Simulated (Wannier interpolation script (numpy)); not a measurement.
# Spin Hall conductivity of RhH

RhH, cubic, space group Fm3̄m (No. 225); a = 4.025 Å. The sum runs over 138 × 138 × 138 k-points of a Wannier model, built from a PBE run with spin–orbit coupling in the unnamed code on 6 × 6 × 6 points, with Fermi occupations at 300 K. σ^z_xy is the flow along x of spin along z, driven by a field along y. Values are in (ħ/e) S/cm and double in the other common unit, ħ/2e. In this cubic crystal one number holds for every such set of perpendicular axes, up to the sign.

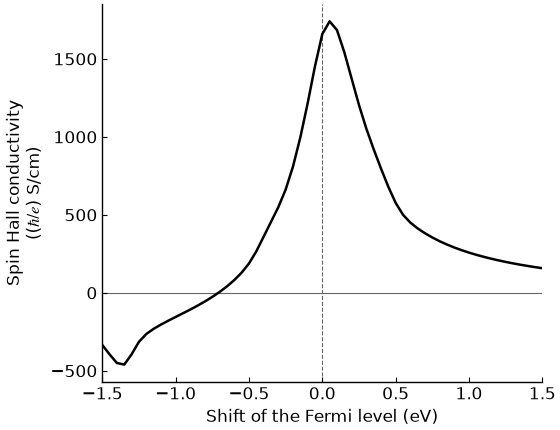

At the Fermi level the spin Hall conductivity is 1660 (ħ/e) S/cm. It is sensitive to the filling: within 0.1 eV to either side it ranges from 1210 to 1740 (ħ/e) S/cm. The sign changes at about −0.70 eV. Quantum ESPRESSO, with its own potentials, gives 1660 (ħ/e) S/cm for the same cell. Small kinks in the curve can come from the finite mesh. The horizontal axis shifts the Fermi level through fixed bands, a rough stand-in for doping or alloying. What impurities add to the effect isn't part of this sum. The structure is taken as given: this run doesn't tell whether it is the form that the compound takes at room conditions.

Unless a measurement is named, the values are calculated.

The run (Wannier interpolation script, sums over meshes up to 138×138×138, PBE, spin-orbit, HRh, 2 atoms, k-mesh 6×6×6, cutoff 960 eV) took 79 s on 2 threads of Arm Neoverse V2, shared host. The earlier runs whose files it reads are not counted.
